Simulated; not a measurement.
# Predicting a coupling of NaNiO2 from a short series in isotropic strain

How does one exchange coupling of NaNiO2 follow strain? One row of the series is withheld as a test of the fit.

Main program and level: unnamed code; PBEsol with U = 6 eV on Ni d; plane-wave spin-polarised DFT, collinear, PAW, exchange couplings from one run's states; PAW set soft_1.

### Step 1. The structure

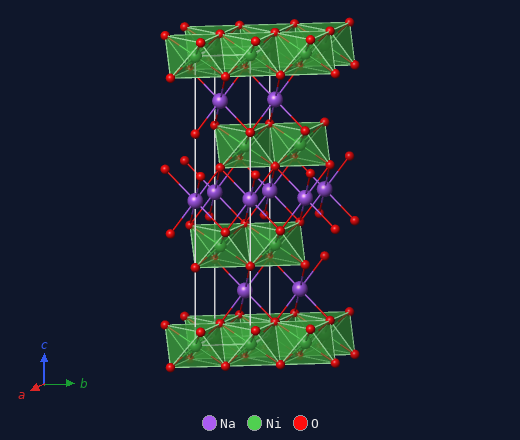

Start, viewed slightly off an axis; sodium purple, nickel green, oxygen red. 1×2×1 cells are drawn. This picture shows the conventional cell, with its axes. Some periodic images of atoms are drawn too.

### Step 2. The reference run

Contents of input.yaml:

```yaml
crystal:
  lattice:
    - [1.4725919176, 0.85020134, 5.1728483878]
    - [-1.4725919176, 0.85020134, 5.1728483878]
    - [0.0, -1.70040268, 5.1728483878]
  atoms:
    - { symbol: Na, position: [0.5, 0.5, 0.5] }
    - { symbol: Ni, position: [0.0, 0.0, 0.0], spin: 1.2 }
    - { symbol: O, position: [0.26896567, 0.26896567, 0.26896567] }
    - { symbol: O, position: [0.73103433, 0.73103433, 0.73103433] }
magnetization:
  spin_polarized: true
kpoints:
  mp_grid: { grid: [10, 10, 10] }
  band_path:
    path:
      - [0.0, 0.0, 0.0]
      - [0.5, 0.5, 0.5]
      - [0.8153242001, 0.1846757999, 0.5]
      - [0.5, -0.1846757999, 0.1846757999]
      - [0.5, 0.0, 0.0]
      - [0.0, 0.0, 0.0]
      - [0.3423379, -0.3423379, 0.0]
    npoints: 11
hamiltonian:
  xc: pbesol
  hubbard:
    sites: [{ species: Ni, l: d, u_eff: 6.0, starting_ns: occupation_matrices }]
    projectors: ortho-atomic
  pseudopotentials: { kind: paw, paw: { folder: soft_1 }, xc_functional: pbe }
scf:
  occupations: { method: fermi_dirac, width: 0.05 }
  lower_state_search: "off"
output:
  write_bands: true
  eigenstates:
    nscf_kmesh: { grid: [10, 10, 10] }
    top_band: c40
    exchange_couplings: { magnetic: [{ species: Ni }] }
checkpoint:
  read: ground.run
```

Run with:

```console
dft run input.yaml --threads 4 --pin off --max-ram 8192MiB --backend cpu --events-out ev --progress --plain --runs-dir out
```

Numbers of over 12 decimals in the logs are rounded to 6 here.

Output:

```text
Warning: checkpoint.read: basis.fft_grid_basis: the saved state records [[1, -1, 0], [0, 1, 0], [0, -1, 1]]; without it this run's FFT boxes would lie on [[1, 0, -1], [0, 1, -1], [0, 0, 1]]; this run lays them on the saved basis, on which the saved density and orbitals are stored
[...]
k-point 0 ↑: bands = [... 16 lower, 7.9070, 8.0479, 8.0479, 9.8418, 9.8418, 13.4816, 17.3842, 19.5689, ... 1 higher]
  k-point 1 ↑: bands = [... 16 lower, 7.7215, 7.9965, 8.0132, 9.4798, 9.7807, 13.9746, 17.8008, 19.7142, ... 1 higher]
  k-point 2 ↑: bands = [... 16 lower, 7.2938, 7.8235, 8.0592, 8.7151, 9.6881, 15.0991, 18.6247, 20.1193, ... 1 higher]
  k-point 115 ↓: bands = [... 16 lower, 7.4929, 7.7034, 7.7034, 12.4086, 12.4086, 15.5060, 16.1825, 19.1111, ... 1 higher]
Occupation matrices written to <dir>
[key lines of the parts left out:]
SCF converged after 16 iterations
Magnetization: 1.0000 μB (20.0000 up, 19.0000 down)
Free energy (F): -8399.716269 eV
Fermi energy:    9.200232 eV
```

Run time: 1.7 min. Hardware: 4 threads of Intel Xeon Platinum 8488C (Sapphire Rapids), shared host; peak memory 1.4 GiB; 6.7 min of CPU time.

The state is ferromagnetic, the couplings are taken by the formula for constrained moments, and E = −Σ J_ij e_i·e_j over ordered pairs of unit vectors. The series follows the Ni–Ni pairs at 2.95 Å that are the strongest in this run. The other runs scale the cell and the atoms with it by 1 + ε, without relaxing, and converge the same order anew.

### Step 3. The series

| strain ε (%) | J (meV) | mean-field temperature (K) | largest moment (μB) | cheapest rotation on the mesh | gap |
| --- | --- | --- | --- | --- | --- |
| -4 | 4.078 | 406 | 1.08 | not negative | none |
| -2 | 4.243 | 408 | 1.15 | not negative | none |
| -1 | 4.316 | 410 | 1.19 | not negative | none |
| 0 | 4.383 | 412 | 1.23 | not negative | none |
| +1 | 4.451 | 414 | 1.26 | not negative | none |
| +2 | ? | ? | ? | ? | ? |
| +4 | 4.684 | 421 | 1.37 | not negative | none |

The cheapest rotation is the lowest energy of a small turn of the moments; a negative one marks a state that is not the lowest by its couplings. Wanted: J at strain ε = +2 %.

### Step 4. The fit

J is a net of several terms, and no law is assured; as a first guess try a power of the distance, |J| ∝ d^(−n), a straight line of ln|J| against ln(1 + ε): ln|J| = a + b ln(1 + ε), with n = −b.

| x = ln(1 + ε) | y = ln\|J\| | x − x̄ | y − ȳ | fit |
| --- | --- | --- | --- | --- |
| -0.04082 | 1.406 | -0.0372 | -0.0658 | 1.408 |
| -0.02020 | 1.445 | -0.0166 | -0.0261 | 1.443 |
| -0.01005 | 1.462 | -0.00640 | -0.00904 | 1.460 |
| 0 | 1.478 | 0.00365 | 0.00636 | 1.478 |
| 0.009950 | 1.493 | 0.0136 | 0.0218 | 1.495 |
| 0.03922 | 1.544 | 0.0429 | 0.0728 | 1.545 |

With x̄ = -0.003651 and ȳ = 1.471, least squares gives b = Σ(x − x̄)(y − ȳ)/Σ(x − x̄)² = 1.707 and a = ȳ − b x̄ = 1.478. At x = 0.01980 the line gives y = 1.511, so J = 4.53 meV.

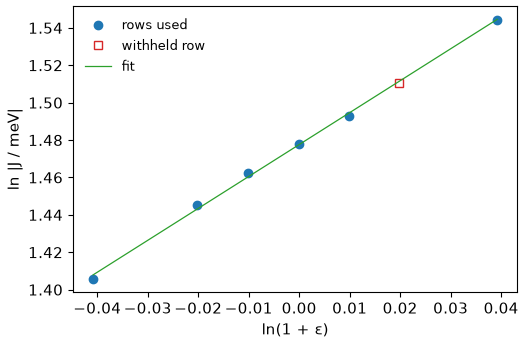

The straight-line fit, with the withheld run beside it.

### Step 5. Results

```json
{"J predicted by the fit": "4.53 meV", "J of the withheld run": "4.53 meV", "mean-field temperature of the withheld run": "417 K", "largest moment of the withheld run": "1.30 μB", "its cheapest rotation and gap": "not negative, none"}
```

What this shows: The fit predicts 4.53 meV, and the withheld run gave 4.53 meV: a miss of under 1 %. The line holds the rows used within 1 % of J. The mean exponent is n = -1.7; between neighbouring rows it runs from -1.9 to -1.5. This coupling grows as the lattice expands, against what falling overlap alone would give. At -4 another pair is stronger than the one followed.

To bear in mind: Computed site moments are counted inside spheres whose size follows the cell. Atoms were strained with the cell and not relaxed. Temperatures are mean-field values for classical spins, which lie above the model's own transition. Against total energies, these couplings put the other orders at 8.4 meV («antiferro q=(1/2,1/2,1/2) +−», self-consistent 9.1), 35 meV («antiferro q=(0,1/2,1/2) +−», self-consistent 45) and 41 meV («antiferro q=(0,0,1/2) +−», self-consistent 48) a magnetic atom above «ferro +» (free energies at a smearing of 0.05 eV; pairs out to 11.6 Å, the last 1 Å of which moves the sums by up to 0.25 meV; q in fractions of the reciprocal vectors of the smallest cell). The cell is a computed entry of a database, at its computed volume; whether it is the phase that this substance takes at low temperature was not checked, so the results belong to this structure alone. The program's own search for lower states was off in the run that this rests on. This state has no gap, for one spin at least. Whether the real crystal is a metal was not checked: correlation or a distortion that this level or cell lacks can open a gap in such compounds, and a U can create order in a metal.

[Logs and program files are shortened in this print: banners, set-up blocks, solver, clock and traceback lines can be left out without a mark of their own.]

[Logs are printed without paths, hosts, clocks, repeated set-up lines and the standing remarks that a program may print on its own settings, such as how far it seeks lower states.]

[Hosts, paths, dates, database ids (printed as entryN), source tags and the programs' standing remarks are cut or masked in the printed files.]

[Where a cell is said to come from a database of computed structures, the database is the Materials Project.]
